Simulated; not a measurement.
**Mg₂+ (doublet): PBE0, B3LYP, BHLYP over a scan of the distance Mg1–Mg2, cc-pVQZ**

Aim: run Mg₂+ (doublet) with these functionals over a scan of the distance Mg1–Mg2, and hold them against the top wave-function level at the same points.

The runs use an electronic-structure code, Gaussian basis; cc-pVQZ, all electrons in the functionals.

The runs, in order: PBE0, B3LYP, BHLYP, at 2.418 Å; 2.703 Å; 3.042 Å; 3.347 Å; 3.629 Å; 4.285 Å; 4.955 Å; 5.554 Å; 6.699 Å; 8.329 Å; 10.290 Å.

37 further runs of the same task are left out: 32 that didn't finish, 5 set aside as unsound or not needed.

### 1 What is computed

The geometry derives from a PBE0/def2-TZVP stationary point (not a proven minimum). One bond is set to the value named and the two fragments are kept rigid.

2 atoms, charge 1, spin multiplicity 2.

Atoms are counted from 1 here; the program's logs count them from 0.

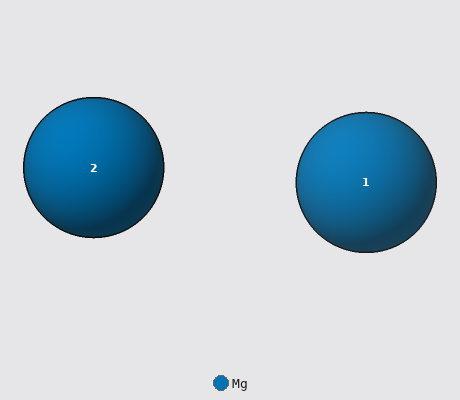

The structure; magnesium blue; atoms are numbered from 1 in the order of the file.

No dispersion term is added. B3LYP takes the VWN-RPA correlation.

The geometry shown and the zero of energy belong to the point 3.042 Å. The yardstick, UCCSD(T), and other wave-function levels (R restricted, U unrestricted, valence and pair active spaces) come from earlier runs.

### 2 PBE0, 2.418 Å

Input file in.yaml:

```yaml
crystal:
  periodic: [false, false, false]
  atoms:
    - {symbol: Mg, position_ang: [0.000000, 0.000000, 0.000000]}
    - {symbol: Mg, position_ang: [0.000000, 0.000000, 2.418000]}
basis:
  gaussian: {orbitals: cc-pVQZ}
total_charge: 1
magnetization: {spin_polarized: true, initial_magnetization: 1}
hamiltonian: {xc: {name: PBE0}}
output: {orbitals: {seedname: orbitals}}
```

On the command line:

```console
dft run in.yaml --threads 1 --pin off --events-out ev --progress --plain --max-ram 2393MiB
```

What it wrote (excerpt; [...] marks lines left out):

```text
Functional definition: PBE0
  name "PBE0"
  cite "Adamo & Barone, J. Chem. Phys. 110, 6158 (1999) doi:10.1063/1.478522"
  cite "Perdew, Burke & Ernzerhof, Phys. Rev. Lett. 77, 3865 (1996) doi:10.1103/PhysRevLett.77.3865"
  parent pbe
[...]
640 factors; their error is unknown
[...]
mean field -10876.08013530 eV, -399.6885729002 hartree, gradient 1.9e-5 eV, S^2 0.768731; 1 other end points of the search recorded, 0 dependent functions left out
reference -10876.08016515 eV, -399.6885739973 hartree; 12, 11 occupied and 106, 107 virtual orbitals, 640 factors
Total energy: -10876.08016515 eV, -399.6885739973 hartree
```

Run time: 3.5 s. Hardware: 1 thread of Arm Neoverse V2, shared host.

From the report: ⟨S²⟩ of the determinant 0.769 (pure doublet: 0.75).

### 3 PBE0, 2.703 Å

Changes to in.yaml since step 2:

```diff
@@ -4,3 +4,3 @@
     - {symbol: Mg, position_ang: [0.000000, 0.000000, 0.000000]}
-    - {symbol: Mg, position_ang: [0.000000, 0.000000, 2.418000]}
+    - {symbol: Mg, position_ang: [0.000000, 0.000000, 2.703000]}
 basis:
```

Same command.

What it wrote (excerpt; [...] marks lines left out):

```text
Functional definition: PBE0
  name "PBE0"
  cite "Adamo & Barone, J. Chem. Phys. 110, 6158 (1999) doi:10.1063/1.478522"
  cite "Perdew, Burke & Ernzerhof, Phys. Rev. Lett. 77, 3865 (1996) doi:10.1103/PhysRevLett.77.3865"
  parent pbe
[...]
640 factors; their error is unknown
[...]
mean field -10876.59903595 eV, -399.7076421475 hartree, gradient 2.3e-5 eV, S^2 0.774209; 0 other end points of the search recorded, 0 dependent functions left out
reference -10876.59906690 eV, -399.7076432850 hartree; 12, 11 occupied and 106, 107 virtual orbitals, 640 factors
Total energy: -10876.59906690 eV, -399.7076432850 hartree
```

Wall time 3.2 s (1 thread of Arm Neoverse V2, shared host).

From the report: ⟨S²⟩ of the determinant 0.774 (pure doublet: 0.75).

### 4 PBE0, 3.042 Å

Changes to in.yaml since step 3:

```diff
@@ -4,3 +4,3 @@
     - {symbol: Mg, position_ang: [0.000000, 0.000000, 0.000000]}
-    - {symbol: Mg, position_ang: [0.000000, 0.000000, 2.703000]}
+    - {symbol: Mg, position_ang: [0.000000, 0.000000, 3.042000]}
 basis:
```

The command is unchanged.

What it wrote (excerpt; [...] marks lines left out):

```text
Functional definition: PBE0
  name "PBE0"
  cite "Adamo & Barone, J. Chem. Phys. 110, 6158 (1999) doi:10.1063/1.478522"
  cite "Perdew, Burke & Ernzerhof, Phys. Rev. Lett. 77, 3865 (1996) doi:10.1103/PhysRevLett.77.3865"
  parent pbe
[...]
640 factors; their error is unknown
[...]
mean field -10876.74505587 eV, -399.7130082805 hartree, gradient 2.7e-5 eV, S^2 0.781722; 0 other end points of the search recorded, 0 dependent functions left out
reference -10876.74508880 eV, -399.7130094910 hartree; 12, 11 occupied and 106, 107 virtual orbitals, 640 factors
Total energy: -10876.74508880 eV, -399.7130094910 hartree
```

Wall time 3.1 s (1 thread of Arm Neoverse V2, shared host).

From the report: ⟨S²⟩ of the determinant 0.782 (pure doublet: 0.75).

### 5 PBE0, 3.347 Å

Changes to in.yaml since step 4:

```diff
@@ -4,3 +4,3 @@
     - {symbol: Mg, position_ang: [0.000000, 0.000000, 0.000000]}
-    - {symbol: Mg, position_ang: [0.000000, 0.000000, 3.042000]}
+    - {symbol: Mg, position_ang: [0.000000, 0.000000, 3.347000]}
 basis:
```

Launched as before.

What it wrote (excerpt; [...] marks lines left out):

```text
Functional definition: PBE0
  name "PBE0"
  cite "Adamo & Barone, J. Chem. Phys. 110, 6158 (1999) doi:10.1063/1.478522"
  cite "Perdew, Burke & Ernzerhof, Phys. Rev. Lett. 77, 3865 (1996) doi:10.1103/PhysRevLett.77.3865"
  parent pbe
[...]
640 factors; their error is unknown
[...]
mean field -10876.68086858 eV, -399.7106494411 hartree, gradient 2.9e-5 eV, S^2 0.787840; 0 other end points of the search recorded, 0 dependent functions left out
reference -10876.68090280 eV, -399.7106506987 hartree; 12, 11 occupied and 106, 107 virtual orbitals, 640 factors
Total energy: -10876.68090280 eV, -399.7106506987 hartree
```

Wall time 3.2 s (1 thread of Arm Neoverse V2, shared host).

From the report: ⟨S²⟩ of the determinant 0.788 (pure doublet: 0.75).

From 3.042 Å: +1.5 kcal/mol.

### 6 PBE0, 3.629 Å

Input file in.yaml:

```yaml
crystal:
  periodic: [false, false, false]
  atoms:
    - {symbol: Mg, position_ang: [0.000000, 0.000000, 0.000000]}
    - {symbol: Mg, position_ang: [0.000000, 0.000000, 3.629000]}
basis:
  gaussian: {orbitals: cc-pVQZ}
total_charge: 1
magnetization: {spin_polarized: true, initial_magnetization: 1}
hamiltonian: {xc: {name: PBE0}}
output: {forces: true, orbitals: {seedname: orbitals}}
```

Same command.

What it wrote (excerpt; [...] marks lines left out):

```text
Functional definition: PBE0
  name "PBE0"
  cite "Adamo & Barone, J. Chem. Phys. 110, 6158 (1999) doi:10.1063/1.478522"
  cite "Perdew, Burke & Ernzerhof, Phys. Rev. Lett. 77, 3865 (1996) doi:10.1103/PhysRevLett.77.3865"
  parent pbe
[...]
640 factors; their error is unknown
[...]
mean field -10876.56124164 eV, -399.7062532324 hartree, gradient 3.3e-5 eV, S^2 0.791365; 0 other end points of the search recorded, 0 dependent functions left out
[...]
reference -10876.56127626 eV, -399.7062545046 hartree; 12, 11 occupied and 106, 107 virtual orbitals, 640 factors
Total energy: -10876.56127626 eV, -399.7062545046 hartree
Atom 0 at     0.000000     0.000000     0.000000 Å, force    -0.000000     0.000000     0.463969 eV/Å
Atom 1 at     0.000000     0.000000     3.629000 Å, force     0.000000    -0.000000    -0.463969 eV/Å
Dipole moment:    -0.000000     0.000000     0.000000 e Å
```

It took 3.9 s on 1 thread of Arm Neoverse V2, shared host.

From the report: ⟨S²⟩ of the determinant 0.791 (pure doublet: 0.75).

From 3.042 Å: +4.2 kcal/mol.

The fields below are evaluated on a grid from the run's orbitals.

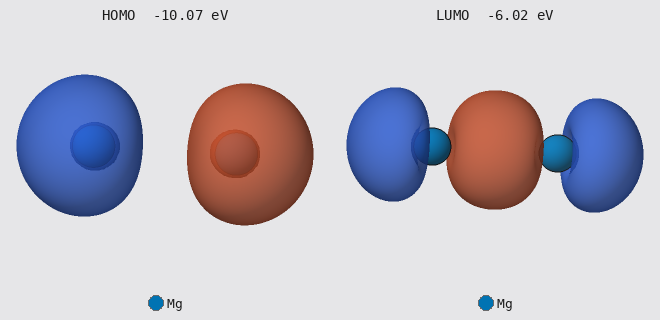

PBE0/cc-pVQZ orbitals (alpha spin) near the gap, drawn at the value that encloses 70 % of each; the two colours are the two signs.

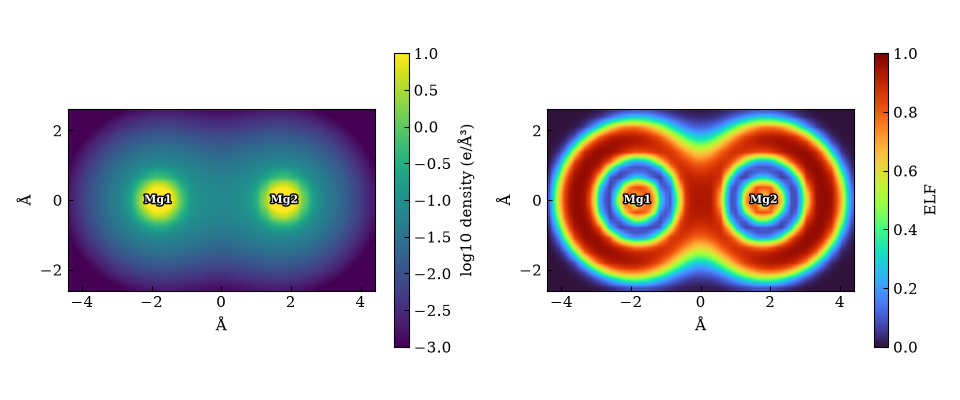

Density (left) and ELF (right) in a plane through or near 2 of the atoms.

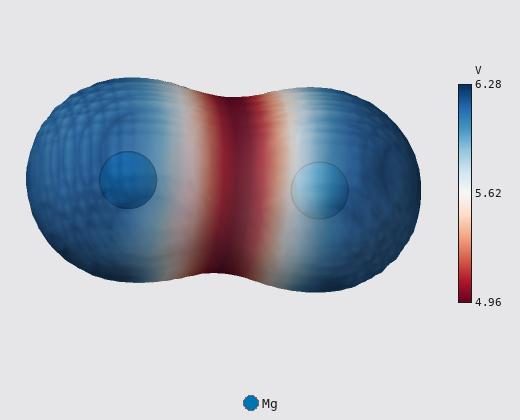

The potential that a unit positive charge feels on the 0.002 e/bohr³ surface, from 4.96 to 6.28 V.

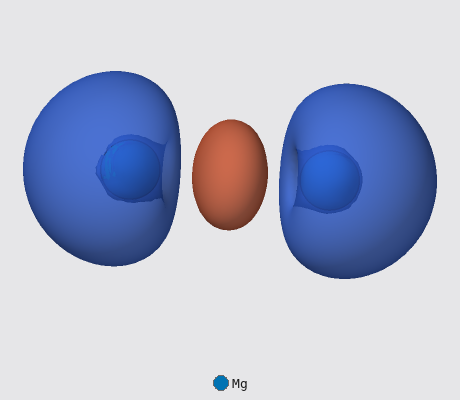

Spin density at ±0.01 e/Å³ (alpha excess blue, beta excess red).

### 7 PBE0, 4.285 Å

Changes to in.yaml since step 6:

```diff
@@ -4,3 +4,3 @@
     - {symbol: Mg, position_ang: [0.000000, 0.000000, 0.000000]}
-    - {symbol: Mg, position_ang: [0.000000, 0.000000, 3.629000]}
+    - {symbol: Mg, position_ang: [0.000000, 0.000000, 4.285000]}
 basis:
```

Same command.

What it wrote (excerpt; [...] marks lines left out):

```text
Functional definition: PBE0
  name "PBE0"
  cite "Adamo & Barone, J. Chem. Phys. 110, 6158 (1999) doi:10.1063/1.478522"
  cite "Perdew, Burke & Ernzerhof, Phys. Rev. Lett. 77, 3865 (1996) doi:10.1103/PhysRevLett.77.3865"
  parent pbe
[...]
640 factors; their error is unknown
[...]
mean field -10876.26930701 eV, -399.6955248325 hartree, gradient 2.1e-5 eV, S^2 0.786974; 0 other end points of the search recorded, 0 dependent functions left out
[...]
reference -10876.26934219 eV, -399.6955261254 hartree; 12, 11 occupied and 106, 107 virtual orbitals, 640 factors
Total energy: -10876.26934219 eV, -399.6955261254 hartree
Atom 0 at     0.000000     0.000000     0.000000 Å, force    -0.000000    -0.000000     0.384924 eV/Å
Atom 1 at     0.000000     0.000000     4.285000 Å, force    -0.000000     0.000000    -0.384924 eV/Å
Dipole moment:     0.000000    -0.000000     0.000000 e Å
```

It took 3.7 s on 1 thread of Arm Neoverse V2, shared host.

From the report: ⟨S²⟩ of the determinant 0.787 (pure doublet: 0.75).

From 3.042 Å: +11.0 kcal/mol.

### 8 PBE0, 4.955 Å

Changes to in.yaml since step 7:

```diff
@@ -4,3 +4,3 @@
     - {symbol: Mg, position_ang: [0.000000, 0.000000, 0.000000]}
-    - {symbol: Mg, position_ang: [0.000000, 0.000000, 4.285000]}
+    - {symbol: Mg, position_ang: [0.000000, 0.000000, 4.955000]}
 basis:
```

Launched as before.

What it wrote (excerpt; [...] marks lines left out):

```text
Functional definition: PBE0
  name "PBE0"
  cite "Adamo & Barone, J. Chem. Phys. 110, 6158 (1999) doi:10.1063/1.478522"
  cite "Perdew, Burke & Ernzerhof, Phys. Rev. Lett. 77, 3865 (1996) doi:10.1103/PhysRevLett.77.3865"
  parent pbe
[...]
640 factors; their error is unknown
[...]
mean field -10876.07222090 eV, -399.6882820514 hartree, gradient 2.9e-5 eV, S^2 0.770768; 2 other end points of the search recorded, 0 dependent functions left out
[...]
reference -10876.07225700 eV, -399.6882833781 hartree; 12, 11 occupied and 106, 107 virtual orbitals, 640 factors
Total energy: -10876.07225700 eV, -399.6882833781 hartree
Atom 0 at     0.000000     0.000000     0.000000 Å, force    -0.000000    -0.000000     0.204743 eV/Å
Atom 1 at     0.000000     0.000000     4.955000 Å, force    -0.000000     0.000000    -0.204743 eV/Å
Dipole moment:     0.000000    -0.000000     0.000000 e Å
```

Run time: 5.5 s. Hardware: 1 thread of Arm Neoverse V2, shared host.

From the report: ⟨S²⟩ of the determinant 0.771 (pure doublet: 0.75).

From 3.042 Å: +15.5 kcal/mol.

Orbitals, density, ELF and potential are computed afterwards from the orbital file.

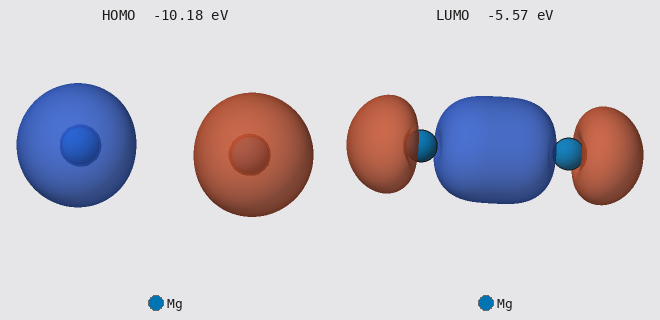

PBE0/cc-pVQZ orbitals (alpha spin) near the gap, drawn at the value that encloses 70 % of each; the two colours are the two signs.

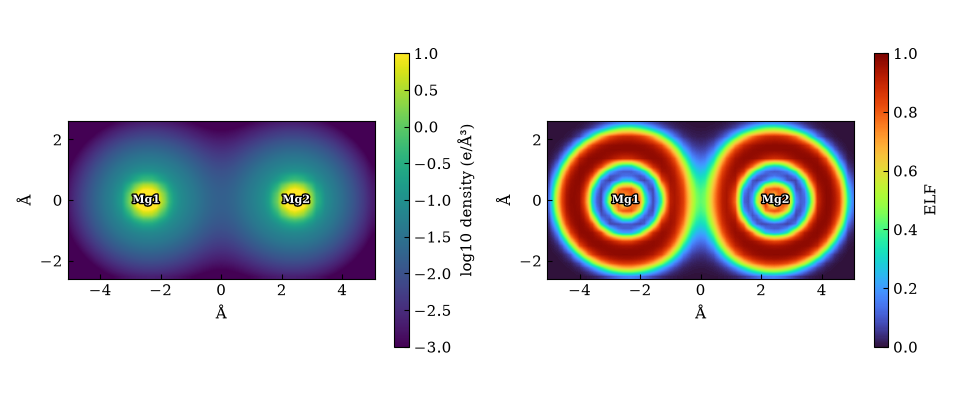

Density (left) and ELF (right) in a plane through or near 2 of the atoms.

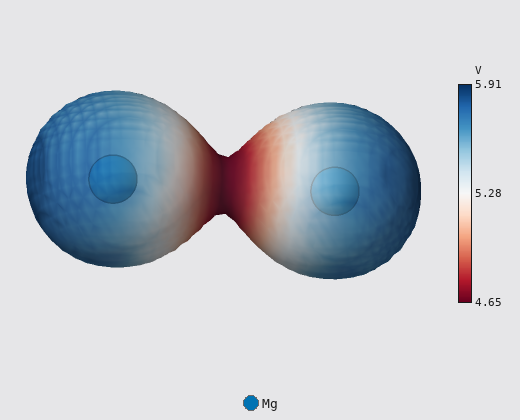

The potential that a unit positive charge feels on the 0.002 e/bohr³ surface, from 4.65 to 5.91 V.

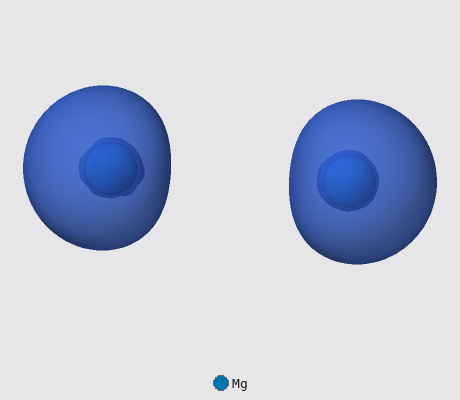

Spin density at ±0.01 e/Å³ (alpha excess blue, beta excess red).

### 9 PBE0, 5.554 Å

Input file in.yaml:

```yaml
crystal:
  periodic: [false, false, false]
  atoms:
    - {symbol: Mg, position_ang: [0.000000, 0.000000, 0.000000]}
    - {symbol: Mg, position_ang: [0.000000, 0.000000, 5.554000]}
basis:
  gaussian: {orbitals: cc-pVQZ}
total_charge: 1
magnetization: {spin_polarized: true, initial_magnetization: 1}
hamiltonian: {xc: {name: PBE0}}
output: {orbitals: {seedname: orbitals}}
```

Launched as before.

What it wrote (excerpt; [...] marks lines left out):

```text
Functional definition: PBE0
  name "PBE0"
  cite "Adamo & Barone, J. Chem. Phys. 110, 6158 (1999) doi:10.1063/1.478522"
  cite "Perdew, Burke & Ernzerhof, Phys. Rev. Lett. 77, 3865 (1996) doi:10.1103/PhysRevLett.77.3865"
  parent pbe
[...]
640 factors; their error is unknown
[...]
mean field -10875.98919097 eV, -399.6852307580 hartree, gradient 1.9e-5 eV, S^2 0.759388; 2 other end points of the search recorded, 0 dependent functions left out
reference -10875.98922782 eV, -399.6852321120 hartree; 12, 11 occupied and 106, 107 virtual orbitals, 640 factors
Total energy: -10875.98922782 eV, -399.6852321120 hartree
```

Run time: 5.5 s. Hardware: 1 thread of Arm Neoverse V2, shared host.

From the report: ⟨S²⟩ of the determinant 0.759 (pure doublet: 0.75).

From 3.042 Å: +17.4 kcal/mol.

### 10 PBE0, 6.699 Å

Changes to in.yaml since step 9:

```diff
@@ -4,3 +4,3 @@
     - {symbol: Mg, position_ang: [0.000000, 0.000000, 0.000000]}
-    - {symbol: Mg, position_ang: [0.000000, 0.000000, 5.554000]}
+    - {symbol: Mg, position_ang: [0.000000, 0.000000, 6.699000]}
 basis:
```

Launched as before.

What it wrote (excerpt; [...] marks lines left out):

```text
Functional definition: PBE0
  name "PBE0"
  cite "Adamo & Barone, J. Chem. Phys. 110, 6158 (1999) doi:10.1063/1.478522"
  cite "Perdew, Burke & Ernzerhof, Phys. Rev. Lett. 77, 3865 (1996) doi:10.1103/PhysRevLett.77.3865"
  parent pbe
[...]
640 factors; their error is unknown
[...]
mean field -10875.96404851 eV, -399.6843067895 hartree, gradient 1.6e-5 eV, S^2 0.752557; 2 other end points of the search recorded, 0 dependent functions left out
reference -10875.96408658 eV, -399.6843081886 hartree; 12, 11 occupied and 106, 107 virtual orbitals, 640 factors
Total energy: -10875.96408658 eV, -399.6843081886 hartree
```

It took 4.5 s on 1 thread of Arm Neoverse V2, shared host.

From the report: ⟨S²⟩ of the determinant 0.753 (pure doublet: 0.75).

From 3.042 Å: +18.0 kcal/mol.

[end of part 1 of 3]
